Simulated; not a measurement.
**Angle-resolved view of the (100) face of fcc Cu (7-atom slab)**

Aim: the bands that angle-resolved photoemission would see on the (100) face of fcc Cu (7-atom slab), and the vacuum level.

From the literature, measured:
- Work function, clean Cu(100) surface: 4.65 eV (UPS (He I) secondary electron cut-off, normal emission; single crystal cleaned by Ar+ bombardment and annealing in UHV). “Self-assembly of the chiral donor-acceptor molecule DCzDCN on Cu(100)”, 2023, arxiv:2310.19534.
- Work function, bare Cu(100) surface: 4.73 eV (clean single crystal surface, literature value; cited literature value, quoted in passing; measurement method and temperature not given). Quoted in “Contrasting Mechanisms for Photodissociation of Methyl Halides Adsorbed on Thin Films of C6H6 and C6F6”, 2021, arxiv:2101.10381.

Program: an electronic-structure code. Level of theory: DFT, PBEsol, plane-wave PAW, scalar-relativistic; PAW set soft_1. Results are calculated unless marked as measured.

### 1. Starting point

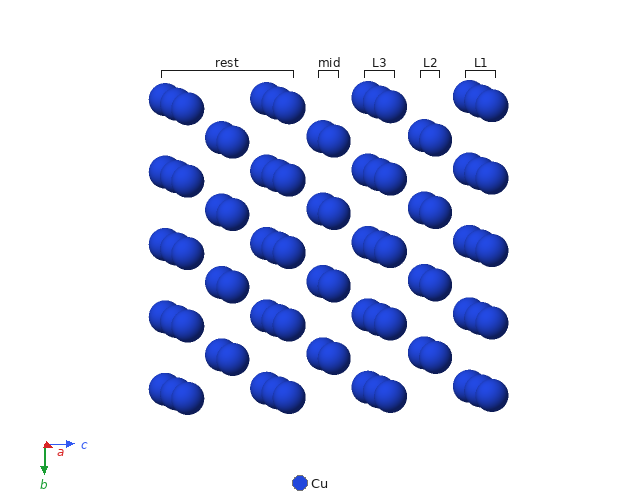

Start, viewed from the side, with the c axis across the page; copper blue. 2×4×1 cells are drawn. Some periodic images of atoms are drawn too.

The cell holds 7 atoms: 7 Cu. Cell: a = 2.556 Å, b = 2.556 Å, c = 24.845 Å, α = 90.0°, β = 90.0°, γ = 90.0°. It derives from Cu. How the cell was made: stoichiometric; both faces alike; layers: 7. Regions: L1, 1 atom (1 Cu); L2, 1 atom (1 Cu); L3, 1 atom (1 Cu); mid, 1 atom (1 Cu); rest, 3 atoms (3 Cu). Vacuum lies along c.

### 2. Relaxation

Levels and vacuum steps follow bond lengths, so the atoms are relaxed first. 3 atoms are held to stand for the bulk.

input.yaml reads:

```yaml
crystal:
  lattice:
    - [2.556191014, 0.0, 0.0]
    - [0.0, 2.556191014, 0.0]
    - [0.0, 0.0, 24.845]
  atoms:
    - { symbol: Cu, position: [0.0, 0.0, 0.71825317] }
    - { symbol: Cu, position: [0.5, 0.5, 0.645502113] }
    - { symbol: Cu, position: [0.0, 0.0, 0.572751057] }
    - { symbol: Cu, position: [0.5, 0.5, 0.5] }
    - { symbol: Cu, position: [0.0, 0.0, 0.427248943] }
    - { symbol: Cu, position: [0.5, 0.5, 0.354497887] }
    - { symbol: Cu, position: [0.0, 0.0, 0.28174683] }
kpoints:
  mp_grid: { grid: [12, 12, 1] }
scf:
  occupations: { method: fermi_dirac, width: 0.05 }
  n_extra_bands: 8
hamiltonian:
  xc: pbesol
  pseudopotentials: { kind: paw, paw: { folder: soft_1 }, xc_functional: pbe }
output:
  forces: true
  write_potential: true
  volumetric_format: []
relax:
  f_tol: 0.03
  max_steps: 45
  constraints: [{ sites: [2, 3, 4] }]
```

Launch:

```
dft run input.yaml --threads 4 --pin off --max-ram 11264MiB --backend cpu --events-out ev --progress --plain --runs-dir out
```

Numbers of over 12 decimals in the logs are rounded to 6 here.

The log of the run:

```text
scf.n_extra_bands = 8 over 67 filled bands (N_el = 133.0): the run solves 75 bands
Engine: dft, x86_64-unknown-linux-gnu
Pseudopotentials: kind: paw
Pseudopotential: Cu, paw, valence charge 19, recommended cutoff 420 eV (normal), soft_1/Cu.paw
Functional definition: PBEsol
  exchange = pbesol_x
  correlation = pbesol_c
Crystal: 7 atoms, lattice volume = 162.340 Å³
Basis set: ecut = 420 eV, 3191 PW (Γ), exchange–correlation on 36×36×360 points (8 copies of the dense FFT grid, shifted against one another)
Bands: 75, of which v1, the nominal top of the filled ones, is band 67 counted from 1 (66 counted from 0)
Symmetry: 16 space group operations
Space group: P4/mmm (ITA 123), of the structure as read, at distance tolerance 5.5e-5 Å
k-points: 28 of 144
Non-local potential: Cu, projectors of the file, l = 0: 3, l = 1: 2, l = 2: 3, l = 3: 1
PAW form: soft (Blöchl's): semilocal exchange-correlation on the pseudo side does not see the compensation charge
PAW frozen core: Cu, regenerated for the run's functional, and the local potential with it (the file was generated under x = pbe(κ = 0.804, μ = 0.219515), c = pbe(β = 0.066725))
PAW one-centre angular grid: Cu, 590 points (default); XC on 64 Gauss nodes
Initial density: superposition of atomic densities (neutral atoms: chi_scale 0, normalization atom)
Initial wavefunctions: pseudopotential atomic-orbital guess
Functional: x = pbesol(κ = 0.804, μ = 0.123457), c = pbesol(β = 0.046)
SCF iter   1: F=—  HF=-46126.860205 eV  |F-HF|=—  |Δ(HF+E_count)|=         —  Δρ=2.01e-1  dr2=3.92e1  ethr=3.10e-3  ⟨swp⟩=6.7  Hψ=8339  notcnv=0  defer=1
preconditioner: auto → LDOS  [metal: Δε(μ)=0.014 eV  Ē_g=6.185 eV  σ=0.050 eV  W_gap=0.07  n_scr=48 (ndim 8)  ℏωp=25.6 eV  f_vac=0.458  D(μ)=3.67/eV (n_scr^D=14)  β→1.0]
SCF iter   2: F=—  HF=-46170.939281 eV  |F-HF|=—  |Δ(HF+E_count)|=    4.41e1  Δρ=4.06e-1  dr2=1.60e2  ethr=3.10e-3  ⟨swp⟩=4.0  Hψ=7041  notcnv=0  defer=49  recentre
SCF iter   3: F=—  HF=-46120.185056 eV  |F-HF|=—  |Δ(HF+E_count)|=    5.08e1  Δρ=4.14e-2  dr2=2.12e0  ethr=3.10e-3  ⟨swp⟩=4.0  Hψ=6024  notcnv=0  defer=57
SCF iter   4: F=—  HF=-46119.897422 eV  |F-HF|=—  |Δ(HF+E_count)|=   2.88e-1  Δρ=1.40e-2  dr2=2.05e-1  ethr=1.59e-3  ⟨swp⟩=2.2  Hψ=3698  notcnv=0  defer=47
SCF iter   5: F=—  HF=-46119.867649 eV  |F-HF|=—  |Δ(HF+E_count)|=   2.98e-2  Δρ=8.43e-3  dr2=8.63e-2  ethr=1.54e-4  ⟨swp⟩=2.1  Hψ=3842  notcnv=0  defer=51
SCF iter   6: F=—  HF=-46119.861907 eV  |F-HF|=—  |Δ(HF+E_count)|=   5.74e-3  Δρ=3.46e-3  dr2=1.74e-2  ethr=6.49e-5  ⟨swp⟩=2.0  Hψ=3000  notcnv=0  defer=51
SCF iter   7: F=—  HF=-46119.861930 eV  |F-HF|=—  |Δ(HF+E_count)|=   2.28e-5  Δρ=1.03e-3  dr2=1.68e-3  ethr=1.31e-5  ⟨swp⟩=2.0  Hψ=2814  notcnv=0  defer=51
SCF iter   8: F=—  HF=-46119.862102 eV  |F-HF|=—  |Δ(HF+E_count)|=   1.72e-4  Δρ=3.67e-4  dr2=1.37e-4  ethr=1.27e-6  ⟨swp⟩=2.0  Hψ=3006  notcnv=0  defer=51
SCF iter   9: F=—  HF=-46119.862109 eV  |F-HF|=—  |Δ(HF+E_count)|=   6.55e-6  Δρ=1.21e-4  dr2=2.72e-5  ethr=1.03e-7  ⟨swp⟩=2.0  Hψ=3148  notcnv=0  defer=51
SCF iter  10: F=-46119.862106 eV  HF=-46119.862108 eV  |F-HF|=2.34e-6  |Δ(HF+E_count)|=   5.51e-7  Δρ=5.79e-5  dr2=4.09e-6  ethr=1.69e-8  ⟨swp⟩=11.6  Hψ=19582  notcnv=0
SCF 1 converged in 10 iterations: F = -46119.862106 eV  dr2 = 4.09e-6
  greatest PAW one-centre occupation: 1.000 electrons in one spin orbital (limit 2), on the Cu atom at site 6 (counted from 0), in its partial waves of l = 0
relax step   1: F+E_penalty+E_count = -46119.86210572 eV  Δ(F+E_penalty+E_count) = +0.000e0 eV  max|allowed force component| = 4.657e-1 eV/Å  Δτ_max = 0.0000 Å  (10 SCF iters, dr2 threshold 2.25e-5 eV, accepted)
Initial density: handed on by an earlier stage of this run
Initial wavefunctions: those handed on with the density
iter 1 solved again at ethr=5.13e-5 eV; its pass at ethr=3.10e-3 eV (dr2=6.82e-2 eV) is discarded
SCF iter   1: F=—  HF=-46119.925232 eV  |F-HF|=—  |Δ(HF+E_count)|=         —  Δρ=8.48e-3  dr2=6.52e-2  ethr=5.13e-5  ⟨swp⟩=2.0  Hψ=8039  notcnv=0  defer=48
preconditioner: auto → LDOS  [metal: Δε(μ)=0.069 eV  Ē_g=7.009 eV  σ=0.050 eV  W_gap=0.33  n_scr=48 (ndim 8)  ℏωp=25.6 eV  f_vac=0.462  D(μ)=2.25/eV (n_scr^D=12)  β→1.0]
SCF iter   2: F=—  HF=-46119.946741 eV  |F-HF|=—  |Δ(HF+E_count)|=   2.15e-2  Δρ=1.41e-2  dr2=1.92e-1  ethr=4.90e-5  ⟨swp⟩=2.5  Hψ=4077  notcnv=0  defer=48  recentre
SCF iter   3: F=—  HF=-46119.914020 eV  |F-HF|=—  |Δ(HF+E_count)|=   3.27e-2  Δρ=5.84e-3  dr2=3.73e-2  ethr=4.90e-5  ⟨swp⟩=2.7  Hψ=4372  notcnv=0  defer=48
SCF iter   4: F=—  HF=-46119.907937 eV  |F-HF|=—  |Δ(HF+E_count)|=   6.08e-3  Δρ=4.87e-4  dr2=9.17e-4  ethr=2.80e-5  ⟨swp⟩=2.0  Hψ=3205  notcnv=0  defer=48
SCF iter   5: F=—  HF=-46119.908024 eV  |F-HF|=—  |Δ(HF+E_count)|=   8.75e-5  Δρ=5.83e-4  dr2=3.10e-4  ethr=6.89e-7  ⟨swp⟩=3.2  Hψ=4133  notcnv=0  defer=48
SCF iter   6: F=-46119.907959 eV  HF=-46119.907953 eV  |F-HF|=6.71e-6  |Δ(HF+E_count)|=   7.15e-5  Δρ=9.39e-5  dr2=7.38e-6  ethr=1.02e-8  ⟨swp⟩=11.0  Hψ=19734  notcnv=0
SCF 2 converged in 6 iterations: F = -46119.907959 eV  dr2 = 7.38e-6
relax step   2: F+E_penalty+E_count = -46119.90795937 eV  Δ(F+E_penalty+E_count) = -4.585e-2 eV  max|allowed force component| = 3.001e-1 eV/Å  Δτ_max = 0.0712 Å  (6 SCF iters, dr2 threshold 1.36e-5 eV, accepted)
SCF iter   1: F=—  HF=-46119.983099 eV  |F-HF|=—  |Δ(HF+E_count)|=         —  Δρ=1.38e-2  dr2=1.97e-1  ethr=1.19e-3  ⟨swp⟩=5.2  Hψ=5186  notcnv=0  defer=31
preconditioner: auto → LDOS  [metal: Δε(μ)=0.040 eV  Ē_g=7.068 eV  σ=0.050 eV  W_gap=0.19  n_scr=48 (ndim 8)  ℏωp=25.6 eV  f_vac=0.471  D(μ)=2.42/eV (n_scr^D=12)  β→1.0]
SCF iter   2: F=—  HF=-46120.016899 eV  |F-HF|=—  |Δ(HF+E_count)|=   3.38e-2  Δρ=2.08e-2  dr2=4.13e-1  ethr=1.48e-4  ⟨swp⟩=3.0  Hψ=4917  notcnv=0  defer=51  recentre
SCF iter   3: F=—  HF=-46119.953127 eV  |F-HF|=—  |Δ(HF+E_count)|=   6.38e-2  Δρ=1.02e-2  dr2=1.06e-1  ethr=1.48e-4  ⟨swp⟩=2.8  Hψ=4103  notcnv=0  defer=51
SCF iter   4: F=—  HF=-46119.935649 eV  |F-HF|=—  |Δ(HF+E_count)|=   1.75e-2  Δρ=1.65e-3  dr2=3.49e-3  ethr=7.95e-5  ⟨swp⟩=2.1  Hψ=3614  notcnv=0  defer=51
SCF iter   5: F=—  HF=-46119.935354 eV  |F-HF|=—  |Δ(HF+E_count)|=   2.95e-4  Δρ=7.86e-4  dr2=7.60e-4  ethr=2.62e-6  ⟨swp⟩=3.4  Hψ=4344  notcnv=0  defer=51
SCF iter   6: F=—  HF=-46119.935311 eV  |F-HF|=—  |Δ(HF+E_count)|=   4.30e-5  Δρ=1.62e-4  dr2=2.50e-5  ethr=5.71e-7  ⟨swp⟩=2.1  Hψ=3062  notcnv=0  defer=51
SCF iter   7: F=—  HF=-46119.935347 eV  |F-HF|=—  |Δ(HF+E_count)|=   3.57e-5  Δρ=1.99e-4  dr2=4.65e-5  ethr=4.23e-9  ⟨swp⟩=12.1  Hψ=20910  notcnv=0
SCF iter   8: F=—  HF=-46119.935345 eV  |F-HF|=—  |Δ(HF+E_count)|=   1.79e-6  Δρ=7.79e-5  dr2=1.05e-5  ethr=1.88e-8  ⟨swp⟩=2.1  Hψ=3107  notcnv=0  defer=51
SCF iter   9: F=-46119.935346 eV  HF=-46119.935347 eV  |F-HF|=1.49e-6  |Δ(HF+E_count)|=   2.52e-6  Δρ=4.20e-5  dr2=1.90e-6  ethr=4.23e-9  ⟨swp⟩=11.1  Hψ=19230  notcnv=0
SCF 3 converged in 9 iterations: F = -46119.935346 eV  dr2 = 1.90e-6
relax step   3: F+E_penalty+E_count = -46119.93534587 eV  Δ(F+E_penalty+E_count) = -2.739e-2 eV  max|allowed force component| = 2.956e-2 eV/Å  Δτ_max = 0.1123 Å  (9 SCF iters, dr2 threshold 5.63e-6 eV, accepted)
iter 1 solved again at ethr=1.43e-9 eV; its pass at ethr=3.10e-3 eV (dr2=1.90e-6 eV) is discarded
SCF iter   1: F=—  HF=-46119.935362 eV  |F-HF|=—  |Δ(HF+E_count)|=         —  Δρ=4.21e-5  dr2=1.91e-6  ethr=1.43e-9  ⟨swp⟩=1.0  Hψ=5284  notcnv=0  defer=51
preconditioner: auto → LDOS  [metal: Δε(μ)=0.059 eV  Ē_g=7.083 eV  σ=0.050 eV  W_gap=0.27  n_scr=48 (ndim 8)  ℏωp=25.6 eV  f_vac=0.472  D(μ)=2.46/eV (n_scr^D=12)  β→1.0]
SCF iter   2: F=—  HF=-46119.935350 eV  |F-HF|=—  |Δ(HF+E_count)|=   1.20e-5  Δρ=1.07e-4  dr2=1.06e-5  ethr=1.43e-9  ⟨swp⟩=2.0  Hψ=3813  notcnv=0  defer=51
SCF iter   3: F=—  HF=-46119.935348 eV  |F-HF|=—  |Δ(HF+E_count)|=   1.96e-6  Δρ=1.65e-5  dr2=2.54e-7  ethr=1.43e-9  ⟨swp⟩=2.0  Hψ=3807  notcnv=0  defer=51
SCF iter   4: F=—  HF=-46119.935348 eV  |F-HF|=—  |Δ(HF+E_count)|=   1.04e-8  Δρ=1.36e-5  dr2=1.70e-7  ethr=7.52e-11  ⟨swp⟩=10.0  Hψ=15616  notcnv=0
SCF iter   5: F=-46119.935348 eV  HF=-46119.935348 eV  |F-HF|=5.89e-9  |Δ(HF+E_count)|=   6.17e-9  Δρ=2.63e-6  dr2=7.67e-9  ethr=7.52e-11  ⟨swp⟩=7.9  Hψ=14804  notcnv=0
SCF 4 converged in 5 iterations: F = -46119.935348 eV  dr2 = 7.67e-9
relax step   4: F+E_penalty+E_count = -46119.93534762 eV  Δ(F+E_penalty+E_count) = -1.746e-6 eV  max|allowed force component| = 2.936e-2 eV/Å  Δτ_max = 0.0000 Å  (5 SCF iters, accepted)
NSCF: frozen V_eff on 28 k-points
the band table was solved once a step of the walk had ended and its energy, with any forces and stress, was formed, with the checks that follow a solve (9035 applications of the Hamiltonian). They found nothing against the state; the energy, forces and stress were not computed again (output.eigenvalues in the input reference)
WARN: The output density's exchange-correlation potential varies sharply where the density is thin. Do not read a vacuum level from v_tot or v_xc, or from such a field of the output density. On a cell that repeats whose density bears no net charge and no dipole along the vacuum's axis use v_es (v_loc + v_h of the components); under efield.dipole_correction with no amplitude use v_es + v_field, which holds any externa [...]
SCF converged after 5 iterations
Free energy (F): -46119.935348 eV
Harris-Foulkes:  -46119.935348 eV  (|F-HF|=5.89e-9)
Internal energy: -46119.915208 eV  (E = F + TS)
E sigma→0 (E₀):  -46119.925278 eV
Entropy (-TS):   -0.020140 eV (-2.877 meV/atom)
Fermi energy:    6.057860 eV
--- Per-component energies (eV) ---
  E_band       = -3928.134251
  E_kinetic    = 1835.405643
  E_local      = -292955.208091  (includes V_loc(G=0)·N_el)
  E_nonlocal   = 6244.553274
  E_hartree    = 143376.767773
  E_xc         = -479.003796
  E_vxc        = -620.751880  (∫ρ·V_xc dr)
  E_paw        = -12454.605265  (= ΣΔE_a)
  E_vpaw       = -5185.654809  (= ΣTr[D̂ρ^β])
  E_aug_tail   = 0.006807  (compensation charges beyond the density's cutoff)
  E_ewald      = 108310.725029
  E_core_change = 1.443419  (= ΣΔE_core)
  E_smearing   = -0.020140  (= −TS)
  E_closure    = -0.000000  (closes the sum)
  Σ components = -46119.935348   (vs F -46119.935348, Δ=0.00e0)
--- Forces (eV/Å), atoms counted from 1 ---
  atom   1  Cu    -0.00000000     0.00000000     0.02935757
  atom   2  Cu    -0.00000000    -0.00000000    -0.02849444
  atom   3  Cu     0.00000000     0.00000000    -0.26762855
  atom   4  Cu    -0.00000000     0.00000000     0.00000000
  atom   5  Cu     0.00000000     0.00000000     0.26762855
  atom   6  Cu    -0.00000000    -0.00000000     0.02849444
  atom   7  Cu     0.00000000     0.00000000    -0.02935757
  max |Σ_I F_I| component: 1.39e-17 eV/Å
--- Band table (eV; the first three rows and the last of 28) ---
  k-point 0: bands = [... 63 lower, 4.4544, 4.5129, 4.5163, 4.5561, 4.5561, 4.9772, 6.6183, 7.5231, ... 4 higher]
  k-point 1: bands = [... 63 lower, 4.3901, 4.4569, 4.4668, 4.5151, 4.5708, 5.3661, 6.9264, 7.8840, ... 4 higher]
  k-point 2: bands = [... 63 lower, 4.3957, 4.4428, 4.5495, 4.5501, 4.7881, 6.0596, 7.6596, 8.7665, ... 4 higher]
  k-point 27: bands = [... 63 lower, 7.7268, 7.7268, 8.7611, 8.7611, 10.3649, 10.3649, 12.1605, 12.1605, ... 4 higher]
--- Relaxed structure (4 steps of the walk, 4 accepted, 0 SCFs on fresh bases) ---
  F+E_penalty+E_count = -46119.93534762 eV   max|allowed force component| = 2.936e-2 eV/Å
  atoms:
    - { symbol: Cu, position: [0, 0, 0.710870] }
    - { symbol: Cu, position: [0.500000, 0.500000, 0.643113] }
    - { symbol: Cu, position: [0.0, 0.0, 0.572751] }
    - { symbol: Cu, position: [0.500000, 0.500000, 0.500000] }
    - { symbol: Cu, position: [0.0, 0.0, 0.427249] }
    - { symbol: Cu, position: [0.500000, 0.500000, 0.356887] }
    - { symbol: Cu, position: [0, 0, 0.289130] }
```

Run time: 23 s. Hardware: 4 threads of Intel Xeon Platinum 8488C (Sapphire Rapids), shared host; peak memory 0.75 GiB; 86 s of CPU time.

Relaxation path:

```
step  energy less that of the first step (eV)  largest force component (eV/Å)
   1                                   0.0000                          0.4657
   2                                  -0.0459                          0.3001
   3                                  -0.0732                          0.0296
   4                                  -0.0732                          0.0294
```

Forces are held to the 16 operations that the run works with; a distortion that breaks them can't arise in this run.

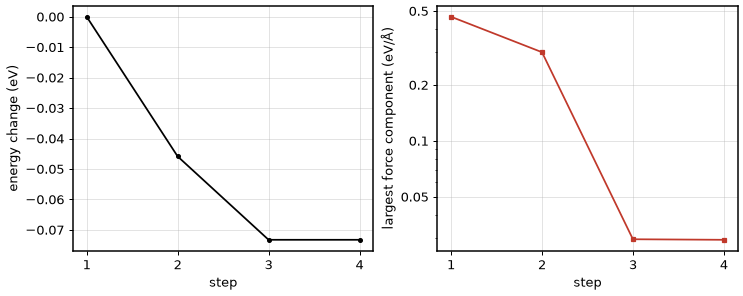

Energy and largest force along the relaxation.

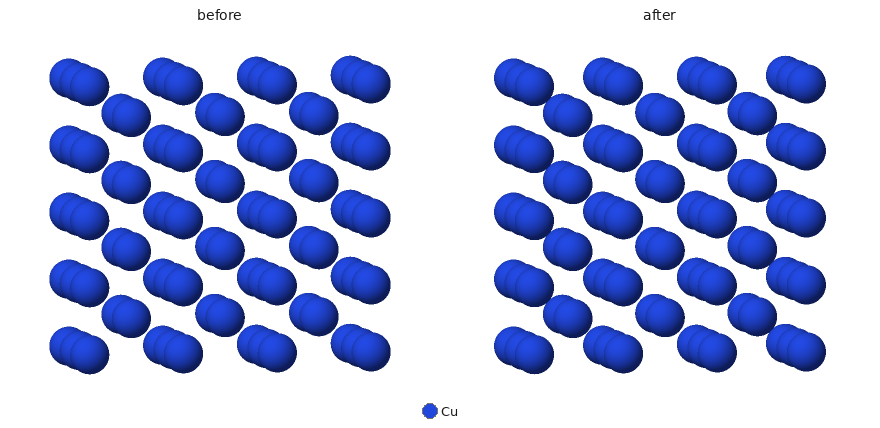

Before and after, at one scale.

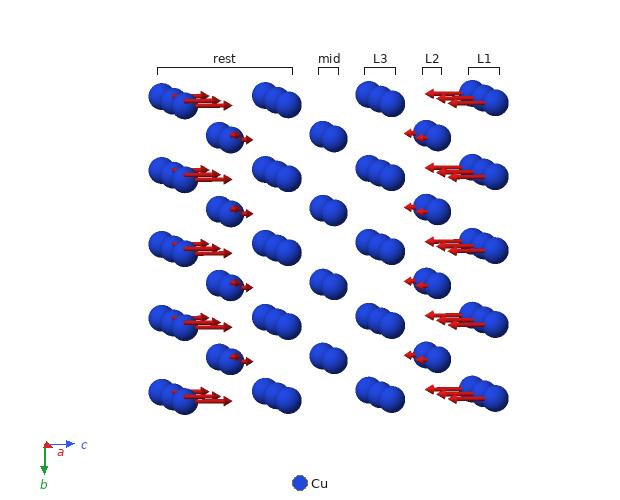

Displacements in the relaxation, exaggerated; the longest in the cell stands for 0.18 Å. 2×4×1 cells are drawn. Some periodic images of atoms are drawn too.

The atoms that moved most (Å):

```
atom     dx     dy      dz  length
 Cu7  0.000  0.000   0.183   0.183
 Cu1  0.000  0.000  -0.183   0.183
 Cu6  0.000  0.000   0.059   0.059
 Cu2  0.000  0.000  -0.059   0.059
```

Numbers from this step:

```yaml
free_energy: -46119.9353 eV
energy_at_zero_smearing: -46119.9253 eV
smearing_term_ts: 0.02014 eV
fermi_energy: 6.058 eV
symmetry_operations: 16
work_function_upper_face: 4.576 eV
work_function_lower_face: 4.576 eV
```

The relaxation ends 10 meV an atom lower, with a largest force component of 0.029 eV/Å on the free atoms.

(Continued in part 2 of 2.)

[Logs are printed without paths, hosts, clocks, repeated set-up lines and the standing remarks that a program may print on its own settings, such as how far it seeks lower states.]

[Hosts, paths, dates, database ids (printed as entryN), source tags and the programs' standing remarks are cut or masked in the printed files.]

[Maps of the electrostatic potential energy from the program leave out the sawtooth potential of an applied field or a dipole correction, so their vacuum need not be flat; work functions include it.]
